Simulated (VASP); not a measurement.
# Band structure of SbAs

SbAs, trigonal, space group R3̄m (No. 166), with a = 4.026 Å and c = 10.837 Å. The bands below were calculated in VASP with the LDA functional and spin–orbit coupling (8 × 8 × 8 k-points). Zero is the Fermi level.

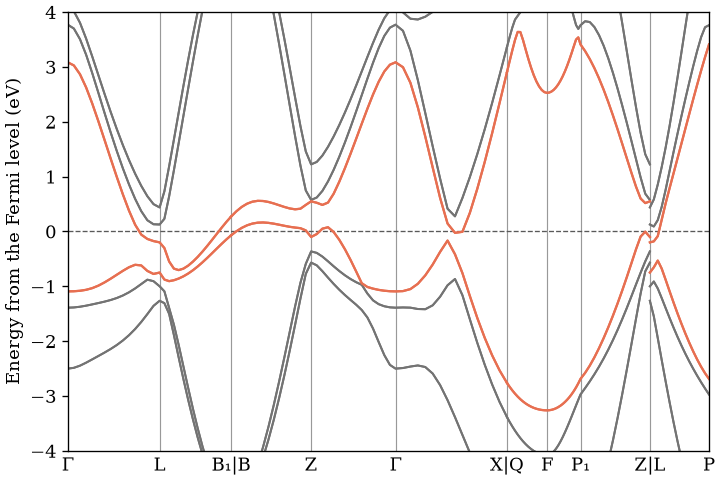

Two bands cross the Fermi level on these lines, each for both spins, so there is no gap. The lowest of them runs from −3.26 eV at F to 0.16 eV between B and Z (about 40 % of the way from B). Another, higher up, runs from −0.71 eV between L and B₁ (about 27 % of the way from L) to 3.64 eV between Q and F (about 27 % of the way from Q).

Run time: 58 s on 4 MPI ranks of Intel Xeon Platinum 8259CL at 2.50GHz (Skylake/Cascade Lake), shared host (VASP, SCF and bands, LDA, spin-orbit, SbAs, 2 atoms, k-mesh 8×8×8, cutoff 400 eV).
